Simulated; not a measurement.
# CH₅ClGeOS: one molecule under many settings

How do the results and run time of CH₅ClGeOS respond when the settings are drawn wide?

The runs use an electronic-structure code, Gaussian basis; the settings change from run to run.

**1. The molecule**

The geometry comes from an earlier relaxation with PBE0-D4 in a triple-zeta def2 set; it is a stationary point, not always the lowest conformer.

SMILES `O[CH](Cl)[GeH2][SH]`, 10 atoms, charge 0, spin multiplicity 1.

Atoms are counted from 1 here; the program's logs count them from 0.

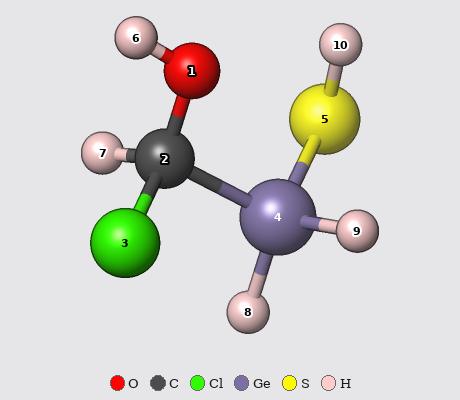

The geometry (oxygen red, carbon dark grey, chlorine green, germanium purple, sulfur yellow, hydrogen pink); atoms are numbered from 1 in the order of the file.

**2. revPBE/def2-mTZVP**

Set apart from the defaults: unrestricted orbitals.

Contents of in.yaml:

```yaml
crystal:
  periodic: [false, false, false]
  atoms:
    - {symbol: O, position_ang: [1.327053, 0.773971, 0.575238]}
    - {symbol: C, position_ang: [0.103340, 0.255194, 0.933421]}
    - {symbol: Cl, position_ang: [0.231110, -0.867110, 2.358327]}
    - {symbol: Ge, position_ang: [-0.601416, -0.801799, -0.584899]}
    - {symbol: S, position_ang: [-0.852842, 0.552241, -2.325907]}
    - {symbol: H, position_ang: [1.637275, 1.378977, 1.257973]}
    - {symbol: H, position_ang: [-0.605720, 1.019999, 1.258023]}
    - {symbol: H, position_ang: [-1.999993, -1.325851, -0.245003]}
    - {symbol: H, position_ang: [0.397333, -1.928567, -0.875688]}
    - {symbol: H, position_ang: [0.447160, 0.891744, -2.348585]}
basis:
  gaussian: {orbitals: def2-mTZVP}
magnetization: {spin_polarized: true, initial_magnetization: 0}
hamiltonian: {xc: {name: revPBE}}
output: {forces: true}
```

On the command line:

```bash
dft run in.yaml --threads 4 --pin off --events-out ev --progress --plain --max-ram 10444MiB
```

Output, cut to the lines that bear on the results:

```text
Functional definition: revPBE
  name "revPBE"
  cite "Zhang & Yang, Phys. Rev. Lett. 80, 890 (1998) doi:10.1103/PhysRevLett.80.890"
  cite "Perdew, Burke & Ernzerhof, Phys. Rev. Lett. 77, 3865 (1996) doi:10.1103/PhysRevLett.77.3865"
[...]
1354 factors; their error is unknown
[...]
mean field -83033.90384129 eV, -3051.4396837660 hartree, gradient 3.4e-5 eV, S^2 0.000000; 0 other end points of the search recorded, 0 dependent functions left out
[...]
reference -83033.90389435 eV, -3051.4396857158 hartree; 42, 42 occupied and 96, 96 virtual orbitals, 1354 factors
Total energy: -83033.90389435 eV, -3051.4396857158 hartree
Atom 0 at     1.327053     0.773971     0.575238 Å, force     0.561691    -0.089031    -0.800028 eV/Å
Atom 1 at     0.103340     0.255194     0.933421 Å, force    -0.393399     0.270757    -0.154133 eV/Å
Atom 2 at     0.231110    -0.867110     2.358327 Å, force     0.041285    -0.636345     0.862869 eV/Å
Atom 3 at    -0.601416    -0.801799    -0.584899 Å, force    -0.096883    -0.257509    -0.026615 eV/Å
Atom 4 at    -0.852842     0.552241    -2.325907 Å, force    -0.584530     0.159019    -0.421142 eV/Å
Atom 5 at     1.637275     1.378977     1.257973 Å, force     0.224103     0.475471     0.528745 eV/Å
Atom 6 at    -0.605720     1.019999     1.258023 Å, force    -0.202957     0.222650     0.071817 eV/Å
Atom 7 at    -1.999993    -1.325851    -0.245003 Å, force    -0.230554    -0.092299     0.039047 eV/Å
Atom 8 at     0.397333    -1.928567    -0.875688 Å, force     0.167177    -0.210011    -0.054572 eV/Å
Atom 9 at     0.447160     0.891744    -2.348585 Å, force     0.514068     0.157297    -0.045988 eV/Å
Dipole moment:     0.132360     0.276000     0.147844 e Å
```

It took 2.6 s on 4 threads of Arm Neoverse V2, shared host.

Largest force 1.073 eV/Å, dipole 1.63 D, ⟨S²⟩ 0.000.

**3. revPBE/6-31G***

Set apart from the defaults: D4 dispersion.

in.yaml, as its differences from that of step 2:

```diff
@@ -14,5 +14,3 @@
 basis:
-  gaussian: {orbitals: def2-mTZVP}
-magnetization: {spin_polarized: true, initial_magnetization: 0}
-hamiltonian: {xc: {name: revPBE}}
-output: {forces: true}
+  gaussian: {orbitals: "6-31G*"}
+hamiltonian: {xc: {name: revPBE}, dispersion: d4}
```

Same command.

Output:

```text
Functional definition: revPBE
  name "revPBE"
  cite "Zhang & Yang, Phys. Rev. Lett. 80, 890 (1998) doi:10.1103/PhysRevLett.80.890"
  cite "Perdew, Burke & Ernzerhof, Phys. Rev. Lett. 77, 3865 (1996) doi:10.1103/PhysRevLett.77.3865"
  parameter kappa = 1.245
  parameter beta = 0.06672455060314922
  exchange = pbe_x(kappa = kappa, mu = beta*pi^2/3)
  correlation = pbe_c(beta = beta)
1326 factors; their error is unknown
mean field evaluation 1: about -83019.2617 eV, gradient 4.9e1 eV
mean field evaluation 2: about -83008.1004 eV, gradient 9.0e1 eV
mean field evaluation 4: about -83023.7310 eV, gradient 4.3e0 eV
mean field evaluation 8: about -83023.7675 eV, gradient 1.4e-1 eV
mean field evaluation 16: about -83023.7140 eV, gradient 1.8e-4 eV
mean field -83023.71396781 eV, -3051.0652128227 hartree, gradient 8.1e-5 eV, S^2 0.000000; 0 other end points of the search recorded, 0 dependent functions left out
reference -83023.71401490 eV, -3051.0652145529 hartree; 42, 42 occupied and 71, 71 virtual orbitals, 1326 factors
Total energy: -83024.45324043 eV, -3051.0923805903 hartree
```

Wall time 0.95 s (4 threads of Arm Neoverse V2, shared host).

**4. RPBE/aug-cc-pVTZ**

Options: atoms shaken by 0.03 Å, high accuracy.

Contents of in.yaml:

```yaml
crystal:
  periodic: [false, false, false]
  atoms:
    - {symbol: O, position_ang: [1.356215, 0.755098, 0.555165]}
    - {symbol: C, position_ang: [0.119257, 0.242307, 0.924843]}
    - {symbol: Cl, position_ang: [0.222639, -0.872578, 2.438695]}
    - {symbol: Ge, position_ang: [-0.616892, -0.779527, -0.573373]}
    - {symbol: S, position_ang: [-0.856296, 0.616775, -2.340135]}
    - {symbol: H, position_ang: [1.606433, 1.407289, 1.314698]}
    - {symbol: H, position_ang: [-0.595119, 1.015508, 1.244919]}
    - {symbol: H, position_ang: [-2.052162, -1.344609, -0.209543]}
    - {symbol: H, position_ang: [0.324319, -1.926618, -0.892317]}
    - {symbol: H, position_ang: [0.452766, 0.899643, -2.348674]}
basis:
  gaussian: {orbitals: aug-cc-pVTZ}
hamiltonian: {xc: {name: RPBE}}
accuracy: high
```

The command is unchanged.

Output:

```text
Functional definition: RPBE
  name "RPBE"
  cite "Hammer, Hansen & Nørskov, Phys. Rev. B 59, 7413 (1999) doi:10.1103/PhysRevB.59.7413"
  cite "Perdew, Burke & Ernzerhof, Phys. Rev. Lett. 77, 3865 (1996) doi:10.1103/PhysRevLett.77.3865"
  parameter kappa = 0.804
  parameter beta = 0.06672455060314922
  exchange = rpbe_x(kappa = kappa, mu = beta*pi^2/3)
  correlation = pbe_c(beta = beta)
5603 factors; integrals over basis functions are off by at most 4.1e-9 eV
mean field evaluation 1: about -83032.2141 eV, gradient 6.5e1 eV
mean field evaluation 2: about -82989.8181 eV, gradient 1.5e2 eV
mean field evaluation 4: about -83040.1256 eV, gradient 1.6e1 eV
mean field evaluation 8: about -83040.5686 eV, gradient 4.0e-1 eV
mean field evaluation 16: about -83040.5690 eV, gradient 8.4e-5 eV
mean field -83040.56904869 eV, -3051.6846256199 hartree, gradient 6.2e-8 eV, S^2 0.000000; 0 other end points of the search recorded, 0 dependent functions left out
reference -83040.56905517 eV, -3051.6846258582 hartree; 42, 42 occupied and 324, 324 virtual orbitals, 5603 factors
Total energy: -83040.56905517 eV, -3051.6846258582 hartree
```

Run time: 39 s. Hardware: 4 threads of Arm Neoverse V2, shared host; peak memory 4.5 GiB.

**5. r2SCAN50/6-31G**

Set apart from the defaults: atoms shaken by 0.08 Å, relativity set to scalar.

Contents of in.yaml:

```yaml
crystal:
  periodic: [false, false, false]
  atoms:
    - {symbol: O, position_ang: [1.262269, 0.839900, 0.562572]}
    - {symbol: C, position_ang: [0.118304, 0.307540, 0.935471]}
    - {symbol: Cl, position_ang: [0.328675, -0.875582, 2.435631]}
    - {symbol: Ge, position_ang: [-0.613581, -0.894078, -0.632798]}
    - {symbol: S, position_ang: [-0.880648, 0.616411, -2.182169]}
    - {symbol: H, position_ang: [1.716853, 1.508061, 1.076413]}
    - {symbol: H, position_ang: [-0.635494, 0.875471, 1.147725]}
    - {symbol: H, position_ang: [-2.001150, -1.361866, -0.252345]}
    - {symbol: H, position_ang: [0.458855, -2.003331, -0.788547]}
    - {symbol: H, position_ang: [0.455487, 0.967717, -2.263200]}
basis:
  gaussian: {orbitals: 6-31G}
hamiltonian: {xc: {name: r2SCAN50}, pseudopotentials: {relativity: scalar}}
output: {forces: true}
```

Same command.

Output, cut to the lines that bear on the results:

```text
Functional definition: r2SCAN50
  name "r2SCAN50"
  cite "Bursch, Neugebauer, Ehlert & Grimme, J. Chem. Phys. 156, 134105 (2022) doi:10.1063/5.0086040"
  cite "Furness, Kaplan, Ning, Perdew & Sun, J. Phys. Chem. Lett. 11, 8208 (2020) doi:10.1021/acs.jpclett.0c02405"
  cite "Furness, Kaplan, Ning, Perdew & Sun, J. Phys. Chem. Lett. 11, 9248 (2020) doi:10.1021/acs.jpclett.0c03077"
  parent r2scan
[...]
896 factors; integrals over basis functions are off by at most 4.2e-4 eV
[...]
mean field -83557.11851047 eV, -3070.6674682107 hartree, gradient 5.7e-5 eV, S^2 0.000000; 0 other end points of the search recorded, 0 dependent functions left out
[...]
reference -83557.11851678 eV, -3070.6674684427 hartree; 42, 42 occupied and 41, 41 virtual orbitals, 896 factors
Total energy: -83557.11851678 eV, -3070.6674684427 hartree
Relativity: scalar
Atom 0 at     1.262269     0.839900     0.562572 Å, force     2.142505     0.762712    -1.264846 eV/Å
Atom 1 at     0.118304     0.307540     0.935471 Å, force     1.536512    -6.122941    -2.253910 eV/Å
Atom 2 at     0.328675    -0.875582     2.435631 Å, force    -0.111704     0.380398    -0.198449 eV/Å
Atom 3 at    -0.613581    -0.894078    -0.632798 Å, force     1.370754    -0.019038     2.715632 eV/Å
Atom 4 at    -0.880648     0.616411    -2.182169 Å, force     0.556179     0.736714    -1.088957 eV/Å
Atom 5 at     1.716853     1.508061     1.076413 Å, force    -0.332575     0.086994     0.430232 eV/Å
Atom 6 at    -0.635494     0.875471     1.147725 Å, force    -4.138574     3.848704     2.017055 eV/Å
Atom 7 at    -2.001150    -1.361866    -0.252345 Å, force     0.066761    -0.086377    -0.077975 eV/Å
Atom 8 at     0.458855    -2.003331    -0.788547 Å, force    -0.530273     0.449421    -0.243402 eV/Å
Atom 9 at     0.455487     0.967717    -2.263200 Å, force    -0.559585    -0.036586    -0.035380 eV/Å
Dipole moment:     0.160558     0.306450    -0.024942 e Å
```

Wall time 2.9 s (4 threads of Arm Neoverse V2, shared host).

Largest force 6.703 eV/Å, dipole 1.67 D.

**6. wB97X-V/aug-cc-pVDZ**

Set apart from the defaults: a grid of angular degree 47, finite nuclei, the search for lower states set to full.

Contents of in.yaml:

```yaml
crystal:
  periodic: [false, false, false]
  atoms:
    - {symbol: O, position_ang: [1.327053, 0.773971, 0.575238]}
    - {symbol: C, position_ang: [0.103340, 0.255194, 0.933421]}
    - {symbol: Cl, position_ang: [0.231110, -0.867110, 2.358327]}
    - {symbol: Ge, position_ang: [-0.601416, -0.801799, -0.584899]}
    - {symbol: S, position_ang: [-0.852842, 0.552241, -2.325907]}
    - {symbol: H, position_ang: [1.637275, 1.378977, 1.257973]}
    - {symbol: H, position_ang: [-0.605720, 1.019999, 1.258023]}
    - {symbol: H, position_ang: [-1.999993, -1.325851, -0.245003]}
    - {symbol: H, position_ang: [0.397333, -1.928567, -0.875688]}
    - {symbol: H, position_ang: [0.447160, 0.891744, -2.348585]}
basis:
  gaussian: {orbitals: aug-cc-pVDZ, final_grid: {core_spheres: 20, valence_spheres: 16, degree: 47}, nuclear_model: gaussian}
hamiltonian: {xc: {name: wB97X-V}}
scf: {lower_state_search: full}
output: {forces: true}
```

Same command.

Output, cut to the lines that bear on the results:

```text
Functional definition: wB97X-V
  name "wB97X-V"
  cite "Mardirossian & Head-Gordon, Phys. Chem. Chem. Phys. 16, 9904 (2014) doi:10.1039/C3CP54374A"
  cite "Becke, J. Chem. Phys. 107, 8554 (1997) doi:10.1063/1.475007"
  cite "Vydrov & Van Voorhis, J. Chem. Phys. 133, 244103 (2010) doi:10.1063/1.3521275"
[...]
      + integral(e_c_pw_opposite_spin*poly(b97_u_opposite, cos0, cos1)) + vv10(b, c)
1833 factors; integrals over basis functions are off by at most 9.9e-4 eV
641 factors; integrals over basis functions are off by at most 1.3e-5 eV
[...]
mean field -83032.38661018 eV, -3051.3839265512 hartree, gradient 5.3e-5 eV, S^2 0.000000; 0 other end points of the search recorded, 0 dependent functions left out
[...]
reference -83032.38660635 eV, -3051.3839264103 hartree; 42, 42 occupied and 139, 139 virtual orbitals, 1833 factors
Total energy: -83032.38660635 eV, -3051.3839264103 hartree
Atom 0 at     1.327053     0.773971     0.575238 Å, force     0.453871     0.136690    -0.183445 eV/Å
Atom 1 at     0.103340     0.255194     0.933421 Å, force    -0.464912    -0.288177    -0.156941 eV/Å
Atom 2 at     0.231110    -0.867110     2.358327 Å, force     0.061112    -0.123576     0.183085 eV/Å
Atom 3 at    -0.601416    -0.801799    -0.584899 Å, force    -0.009141    -0.127555     0.076765 eV/Å
Atom 4 at    -0.852842     0.552241    -2.325907 Å, force    -0.224180    -0.008154    -0.047109 eV/Å
Atom 5 at     1.637275     1.378977     1.257973 Å, force     0.070807     0.076768     0.084786 eV/Å
Atom 6 at    -0.605720     1.019999     1.258023 Å, force    -0.139539     0.212749     0.082808 eV/Å
Atom 7 at    -1.999993    -1.325851    -0.245003 Å, force     0.003439     0.001535     0.012191 eV/Å
Atom 8 at     0.397333    -1.928567    -0.875688 Å, force    -0.006081     0.026027    -0.007947 eV/Å
Atom 9 at     0.447160     0.891744    -2.348585 Å, force     0.254623     0.093692    -0.044192 eV/Å
Dipole moment:     0.087475     0.258496     0.135650 e Å
```

It took 11 s on 4 threads of Arm Neoverse V2, shared host; peak memory 0.88 GiB.

Largest force 0.569 eV/Å, dipole 1.46 D.

[end of part 1 of 2]
